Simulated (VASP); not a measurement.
# A VASP study of CaSb2 (rev-vdW-DF2): structure first, properties next

How well does rev-vdW-DF2 reproduce what experiment finds for CaSb2? The cell is relaxed first, and properties follow on it. The steps: full relaxation (rev-vdW-DF2), second relaxation, single point with fields (rev-vdW-DF2), bands along the symmetry lines (rev-vdW-DF2), total and projected DOS (rev-vdW-DF2), zone-centre phonons (rev-vdW-DF2), bands along the symmetry lines (rev-vdW-DF2 + SOC) and band structure (rev-vdW-DF2), changed input. The start is a computed cell from the Materials Project.

Main program and level: VASP 6.6.1; rev-vdW-DF2; plane waves and PAW (Ca_sv, Sb), in the first sound run; inputs show where later runs differ.

**Measured values to reproduce.**

For CaSb2, monoclinic (crushed Sb-flux-grown crystals, 300 K), “Superconductivity and Quantum Oscillations in Single Crystals of the Compensated Semimetal CaSb2” (2021, arxiv:2106.06175) gives, by powder XRD: lattice constant a 4.7404 Å [measurement temperature not stated, presumably room temperature]; lattice constant b 4.1796 Å [measurement temperature not stated, presumably room temperature]; lattice constant c 9.0712 Å [measurement temperature not stated, presumably room temperature].

## (1) Starting point

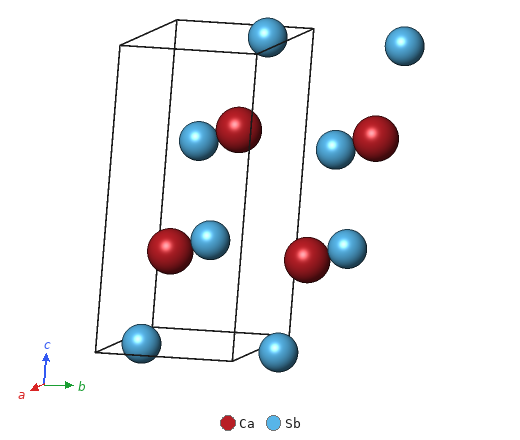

The cell as given, slightly off an axis (calcium red, antimony blue). 1×2×1 cells are drawn.

As a file:

```
Ca Sb
1.0
     4.69673    0.00000    0.00000
     0.00000    4.27080    0.00000
    -2.02930    0.00000    8.76930
Ca Sb
2 4
Direct
  0.40929 0.25000 0.28778
  0.59071 0.75000 0.71222
  0.80039 0.25000 0.01947
  0.19961 0.75000 0.98053
  0.04999 0.25000 0.61697
  0.95001 0.75000 0.38303
```

## (2) Full relaxation (rev-vdW-DF2)

The start need not lie at this functional's minimum. ISIF = 3 frees volume, shape and positions, and EDIFFG sets the threshold on forces and stress at which the search stops. rev-vdW-DF2 revises the exchange of vdW-DF2 for solids. LUSE_VDW switches on a nonlocal correlation term for dispersion.

The input, INCAR:

```
SYSTEM = CaSb2
PREC = Accurate
ENCUT = 400
EDIFF = 1E-06
NELM = 100
ISMEAR = 0
SIGMA = 0.05
LREAL = .FALSE.
ALGO = Normal
GGA = MK
AGGAC = 0
LUSE_VDW = .TRUE.
PARAM1 = 0.1234
PARAM2 = 0.711357
ZAB_VDW = -1.8867
LASPH = .TRUE.
NBANDS = 26
LORBIT = 11
LWAVE = .FALSE.
LCHARG = .FALSE.
KPAR = 4
IBRION = 2
NSW = 60
ISIF = 3
EDIFFG = -0.01
```

The input, POSCAR:

```
CaSb2
1.0
    4.6967320623      0.0000000000      0.0000000000
    0.0000000000      4.2708039100      0.0000000000
   -2.0292980619      0.0000000000      8.7693030101
Ca Sb
2 4
Direct
    0.4092876500      0.2500000000      0.2877824600
    0.5907123500      0.7500000000      0.7122175400
    0.8003916700      0.2500000000      0.0194731400
    0.1996083300      0.7500000000      0.9805268600
    0.0499896000      0.2500000000      0.6169717100
    0.9500104000      0.7500000000      0.3830282900
```

The input, KPOINTS:

```
Automatic mesh
0
Gamma
5 5 3
0 0 0
```

Potentials, in the order of the species: Ca_sv and Sb (PBE family, release 64).

Launch:

```bash
$ mpirun -np 4 vasp_std
```

The program printed:

```text
[banner, memory and clock lines left out]
running    4 mpi-ranks, on    1 nodes
 distrk:  each k-point on    1 cores,    4 groups
 distr:  one band on    1 cores,    1 groups

 POSCAR found type information on POSCAR CaSb
 POSCAR found :  2 types and       6 ions
|                                                                             |
|               ----> ADVICE to this user running VASP <----                  |
|                                                                             |
|     You have switched on vdW-DFT.                                           |
|     This routine was written and supplied by Jiri Klimes. We recommend      |
|     that you carefully read and cite the following publications:            |
|       J. Klimes, D.R. Bowler, A. Michelides                                 |
|          J. Phys.: Cond Matt. 22 022201 (2010)                              |
|       J. Klimes, D.R. Bowler, A. Michelides                                 |
|          Phys. Rev. B. 83, 195131 (2011)                                    |
|     and references therein.                                                 |
|                                                                             |

|                                                                             |
|               ----> ADVICE to this user running VASP <----                  |
|                                                                             |
|     You enforced a specific xc type in the INCAR file but a different       |
|     [... a line on the potential file left out ...]
|     I HOPE YOU KNOW WHAT YOU ARE DOING!                                     |
|                                                                             |

 LDA part: xc-table for (Slater+PW92), standard interpolation
 POSCAR, INCAR and KPOINTS ok, starting setup
 FFT: planning ... GRIDC
 FFT: planning ... GRID_SOFT
 FFT: planning ... GRID
 WAVECAR not read
 entering main loop
       N       E                     dE             d eps       ncg     rms          rms(c)
DAV:   1     0.271721076358E+03    0.27172E+03   -0.14907E+04  1264   0.109E+03
DAV:   2     0.717154074083E+01   -0.26455E+03   -0.26101E+03  1400   0.299E+02
DAV:   3    -0.121919450056E+02   -0.19363E+02   -0.19139E+02  2064   0.652E+01
DAV:   4    -0.133821565813E+02   -0.11902E+01   -0.11862E+01  1920   0.143E+01
DAV:   5    -0.134400417134E+02   -0.57885E-01   -0.57874E-01  1928   0.265E+00    0.629E+00
DAV:   6    -0.133293239801E+02    0.11072E+00   -0.20190E-01  1712   0.266E+00    0.388E+00
DAV:   7    -0.133142405867E+02    0.15083E-01   -0.21003E-01  1680   0.297E+00    0.276E-01
DAV:   8    -0.133111663837E+02    0.30742E-02   -0.29921E-02  1576   0.985E-01    0.143E-01
DAV:   9    -0.133114523626E+02   -0.28598E-03   -0.21944E-03  2184   0.212E-01    0.653E-02
DAV:  10    -0.133115215183E+02   -0.69156E-04   -0.22243E-04  1640   0.912E-02    0.205E-02
DAV:  11    -0.133115449960E+02   -0.23478E-04   -0.44796E-05  1648   0.368E-02    0.749E-03
DAV:  12    -0.133115461155E+02   -0.11195E-05   -0.63418E-06  1528   0.123E-02    0.413E-03
DAV:  13    -0.133115460877E+02    0.27785E-07   -0.61297E-07  1032   0.494E-03
   1 F= -.13311546E+02 E0= -.13310880E+02  d E =-.133115E+02
 curvature:   0.00 expect dE= 0.000E+00 dE for cont linesearch  0.000E+00
 trial: gam= 0.00000 g(F)=  0.956E-02 g(S)=  0.161E-01 ort = 0.000E+00 (trialstep = 0.100E+01)
 search vector abs. value=  0.256E-01
 bond charge predicted
       N       E                     dE             d eps       ncg     rms          rms(c)
DAV:   1    -0.133741677453E+02   -0.62622E-01   -0.18632E+00  1366   0.950E+00    0.113E+00
DAV:   2    -0.133454402968E+02    0.28727E-01   -0.12552E-01  1854   0.231E+00    0.713E-01
DAV:   3    -0.133310870997E+02    0.14353E-01   -0.67592E-02  2036   0.165E+00    0.215E-01
DAV:   4    -0.133311180291E+02   -0.30929E-04   -0.74535E-03  1746   0.509E-01    0.122E-01
DAV:   5    -0.133312842153E+02   -0.16619E-03   -0.66103E-04  1914   0.151E-01    0.493E-02
DAV:   6    -0.133313454047E+02   -0.61189E-04   -0.84271E-05  2208   0.458E-02    0.217E-02
DAV:   7    -0.133313551634E+02   -0.97588E-05   -0.13535E-05  2270   0.178E-02    0.248E-03
DAV:   8    -0.133313556183E+02   -0.45487E-06   -0.90439E-07  1048   0.611E-03
   2 F= -.13331356E+02 E0= -.13330509E+02  d E =-.198095E-01
[... from here on, the cycles between the ionic steps are left out ...]
   3 F= -.13338087E+02 E0= -.13337445E+02  d E =-.265412E-01
   4 F= -.13339806E+02 E0= -.13339146E+02  d E =-.282599E-01
   5 F= -.13353140E+02 E0= -.13352371E+02  d E =-.133341E-01
   6 F= -.13357922E+02 E0= -.13357160E+02  d E =-.181160E-01
   7 F= -.13358371E+02 E0= -.13357574E+02  d E =-.185647E-01
   8 F= -.13364145E+02 E0= -.13363346E+02  d E =-.577427E-02
   9 F= -.13366100E+02 E0= -.13365246E+02  d E =-.772981E-02
  10 F= -.13368185E+02 E0= -.13367354E+02  d E =-.208487E-02
  11 F= -.13368905E+02 E0= -.13368093E+02  d E =-.280446E-02
  12 F= -.13369678E+02 E0= -.13368922E+02  d E =-.773293E-03
  13 F= -.13369731E+02 E0= -.13368963E+02  d E =-.826183E-03
  14 F= -.13369939E+02 E0= -.13369197E+02  d E =-.207504E-03
 trial-energy change:   -0.000208  1 .order   -0.000208   -0.000260   -0.000157
 step:   3.5261(harm=  3.5261)  dis= 0.00350  next Energy=   -13.370058 (dE=-0.327E-03)
 bond charge predicted
       N       E                     dE             d eps       ncg     rms          rms(c)
DAV:   1    -0.133704490167E+02   -0.51056E-03   -0.84815E-02  1248   0.192E+00    0.146E-01
DAV:   2    -0.133702398450E+02    0.20917E-03   -0.23345E-03  1624   0.355E-01    0.841E-02
DAV:   3    -0.133700481199E+02    0.19173E-03   -0.30890E-04  1646   0.112E-01    0.102E-02
DAV:   4    -0.133700499026E+02   -0.17827E-05   -0.35053E-05  1932   0.319E-02    0.626E-03
DAV:   5    -0.133700501433E+02   -0.24061E-06   -0.92300E-07  1052   0.666E-03
  15 F= -.13370050E+02 E0= -.13369344E+02  d E =-.319005E-03
 curvature:  -2.08 expect dE=-0.719E-04 dE for cont linesearch -0.116E-06
 trial: gam= 0.21053 g(F)=  0.147E-04 g(S)=  0.199E-04 ort =-0.349E-05 (trialstep = 0.183E+01)
 search vector abs. value=  0.428E-04
 reached required accuracy - stopping structural energy minimisation
```

Run time: 7.5 min. Hardware: 4 MPI ranks of Intel Xeon 6975P-C (Granite Rapids), shared host; peak memory 2.2 GiB; 30 min of CPU time.

Lines that name or quote the potential files are left out of all logs, and their timing lines are given in words.

From OUTCAR (step 2):

```text
ion  position               nearest neighbor table
   1  0.409  0.250  0.288-   6 3.28   6 3.28   6 3.28   6 3.28   3 3.30   3 3.35   4 3.46   4 3.46

  LATTYP: Found a simple monoclinic cell.
 ALAT       =     4.6967320623
 B/A-ratio  =     0.9093139343
 C/A-ratio  =     1.9164474679
 COS(beta)  =    -0.2254515035

 Subroutine GETGRP returns: Found  4 space group operations
 (whereof  2 operations were pure point group operations)

The static configuration has the point symmetry S_2 .
 The point group associated with its full space group is C_2h.

 Found     24 irreducible k-points:

   k-points           NKPTS =     24   k-points in BZ     NKDIM =     24   number of bands    NBANDS=     26

   dimension x,y,z NGX =    32 NGY =   28 NGZ =   60
   dimension x,y,z NGXF=    64 NGYF=   56 NGZF=  120

   ENCUT  =  400.0 eV  29.40 Ry    5.42 a.u.   7.66  6.96 14.68*2*pi/ulx,y,z

   NELECT =      40.0000    total number of electrons

 k-points in reciprocal lattice and weights: Automatic mesh
   0.00000000  0.00000000  0.00000000       0.013
   0.20000000  0.00000000  0.00000000       0.027
   0.40000000  0.00000000  0.00000000       0.027
   0.00000000  0.20000000  0.00000000       0.027
   0.20000000  0.20000000  0.00000000       0.053
   0.40000000  0.20000000  0.00000000       0.053
   0.00000000  0.40000000  0.00000000       0.027
   0.20000000  0.40000000  0.00000000       0.053
   0.40000000  0.40000000  0.00000000       0.053
[...]
-0.40000000  0.40000000  0.33333333       0.053
  -0.20000000  0.40000000  0.33333333       0.053

 average (electrostatic) potential at core
       1 -43.6958       2 -43.6958       3 -86.3110       4 -86.3110       5 -86.2666
       6 -86.2666

 E-fermi :   6.4458

 k-point     1 :       0.0000    0.0000    0.0000
  band No.  band energies     occupation
    ...
     15       3.4368      2.00000
     16       4.1550      2.00000
     17       4.1602      2.00000
     18       4.2101      2.00000
     19       5.7744      2.00000
     20       6.7374      0.00000
     21       6.9559      0.00000
     22       7.2819      0.00000
     23       7.7444      0.00000
     24       7.8680      0.00000
    ...

 k-point     2 :       0.2000    0.0000    0.0000
  band No.  band energies     occupation
    ...
     16       4.0969      2.00000
     17       4.3026      2.00000
     18       4.3612      2.00000
     19       5.4265      2.00000
     20       6.2185      2.00000
     21       6.7920      0.00000
     22       6.8903      0.00000
     23       8.0170      0.00000
     24       8.4207      0.00000
     25       8.6130      0.00000
    ...

 k-point     3 :       0.4000    0.0000    0.0000
  band No.  band energies     occupation
    ...
     17       4.4840      2.00000
     18       4.8327      2.00000
     19       5.3637      2.00000
     20       6.0942      2.00000
     21       6.2285      2.00000
     22       7.0861      0.00000
     23       7.2919      0.00000
     24       7.3467      0.00000
     25       8.9046      0.00000
     26       9.0887      0.00000

Total vdW correction in eV:      7.5961218

  Total       -0.0073634     -0.0487168     -0.0003913      0.0000000      0.0000000      0.0046613
  in kB       -0.0695236     -0.4599761     -0.0036946      0.0000000      0.0000000      0.0440115
  external PRESSURE =      -0.1777314 kB  Pullay stress =       0.0000000 kB

  energy-cutoff  :      400.00
  volume of cell :      169.69
      direct lattice vectors                 reciprocal lattice vectors
     4.613357254  0.000000000 -0.037202775     0.217188472  0.000000000  0.052899631
     0.000000000  4.350564517  0.000000000     0.000000000  0.229855228  0.000000000
    -2.063294317  0.000000000  8.471207238     0.000953821  0.000000000  0.118279247

 POSITION                                       TOTAL-FORCE (eV/Angst)
 -----------------------------------------------------------------------------------
      1.29540      1.08764      2.49364         0.005586      0.000000      0.007325
      1.25467      3.26292      5.94036        -0.005586     -0.000000     -0.007325
      3.60760      1.08764      0.13111         0.002318      0.000000      0.004221
     -1.05754      3.26292      8.30290        -0.002318      0.000000     -0.004221
     -1.05630      1.08764      5.27816        -0.004940      0.000000      0.004409
      3.60636      3.26292      3.15585         0.004940      0.000000     -0.004409
 -----------------------------------------------------------------------------------
    total drift:                                0.000000      0.000000      0.000000

  FREE ENERGIE OF THE ION-ELECTRON SYSTEM (eV)
  ---------------------------------------------------
  free  energy   TOTEN  =       -13.3700501433 eV

  energy  without entropy=      -13.3686381976  energy(sigma->0) =      -13.36934417

Total vdW correction in eV:      7.5961036

 reached required accuracy - stopping structural energy minimisation

 total charge
# of ion       s       p       d       tot
------------------------------------------
    1        2.030   5.834   0.290   8.154
    2        2.030   5.834   0.290   8.154
    3        1.199   1.200   0.027   2.426
    4        1.199   1.200   0.027   2.426
    5        1.190   1.242   0.025   2.457
    6        1.190   1.242   0.025   2.457
--------------------------------------------------
tot          8.838  16.553   0.684  26.075

[... 3 further parts left out ...]
```

The k-mesh is coarse for a metal. The PAW data sets were made with PBE, which is usual practice but a small mismatch for other functionals. The run keeps the 4 symmetry operations of its start, so it cannot find a distortion of lower symmetry.

Relaxation path:

```tsv
step	energy less that of the first step (eV)	largest force (eV/Å)	pressure (GPa)	volume (Å³)
1	0.0000	0.2442	-0.60	175.90
2	-0.0198	0.1917	-0.08	173.13
3	-0.0265	0.1907	0.91	168.62
4	-0.0283	0.1886	0.58	170.03
5	-0.0416	0.1412	0.22	170.38
6	-0.0464	0.1409	-0.23	170.86
7	-0.0468	0.1387	-0.13	170.75
8	-0.0526	0.1174	-0.10	170.27
9	-0.0546	0.0970	-0.06	169.82
10	-0.0566	0.0664	0.07	169.42
11	-0.0574	0.0357	0.21	169.01
12	-0.0581	0.0158	-0.08	169.99
13	-0.0582	0.0141	-0.02	169.80
14	-0.0584	0.0120	-0.02	169.75
15	-0.0585	0.0092	-0.02	169.69
```

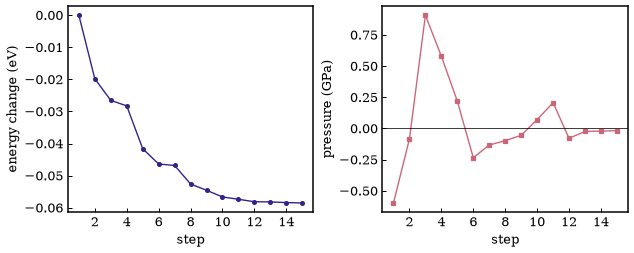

Energy and pressure along the relaxation.

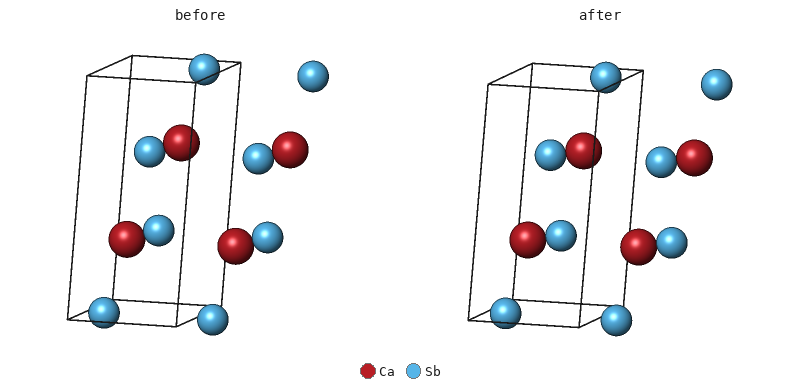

The structure before and after the relaxation, drawn at the same scale.

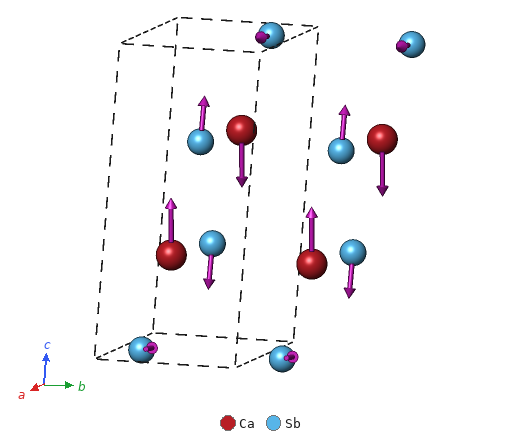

Displacements in the relaxation, exaggerated, measured against the changing cell; the longest in the cell stands for 0.07 Å. 1×2×1 cells are drawn.

```tsv
cell as run	before	after	change
a (Å)	4.697	4.614	-1.8 %
b (Å)	4.271	4.351	+1.9 %
c (Å)	9.001	8.719	-3.1 %
β (°)	103.03	104.15	+1.1 %
volume (Å³/atom)	29.32	28.28	-3.5 %
```

The atoms that moved most (Å, as changes of fractional coordinates times the final cell):

```tsv
atom	dx	dy	dz	length
Ca2	-0.001	0.000	-0.071	0.071
Ca1	0.001	0.000	0.071	0.071
Sb5	-0.014	0.000	0.054	0.055
Sb6	0.014	0.000	-0.054	0.055
Sb4	0.045	0.000	0.004	0.045
Sb3	-0.045	0.000	-0.004	0.045
```

Final coordinates:

```
Ca Sb
1.0
     4.61336    0.00000   -0.03720
     0.00000    4.35056    0.00000
    -2.06329    0.00000    8.47121
Ca Sb
2 4
Direct
  0.41326 0.25000 0.29618
  0.58674 0.75000 0.70382
  0.79046 0.25000 0.01895
  0.20954 0.75000 0.98105
  0.04980 0.25000 0.62329
  0.95020 0.75000 0.37671
```

This step gave:

```
electrons                       : 40
bands                           : 26
irreducible k-points            : 24
symmetry operations             : 4
free energy (TOTEN)             : -13.37 eV
energy at zero smearing         : -13.37 eV
Fermi energy                    : 6.446 eV
pressure                        : -0.01777 GPa
metallic                        : yes
SCF cycles over all ionic steps : 105
```

It ends with a largest force of 0.009 eV/Å and a pressure of -0.02 GPa.

(Part 1 of 6 ends here.)

[Lines on the potential files, build, host, timing and source positions are cut from VASP's logs without a mark.]

[Logs are printed without paths, hosts, clocks, repeated set-up lines and the standing remarks that a program may print on its own settings, such as how far it seeks lower states.]

[Hosts, paths, dates, database ids (printed as entryN), source tags and the programs' standing remarks are cut or masked in the printed files.]

[A measured line is paired with the nearest computed mode of its activity, which favours agreement.]

[In band tables of VASP the shares of atoms and orbitals are scaled to a sum of 1 inside the atoms' spheres.]
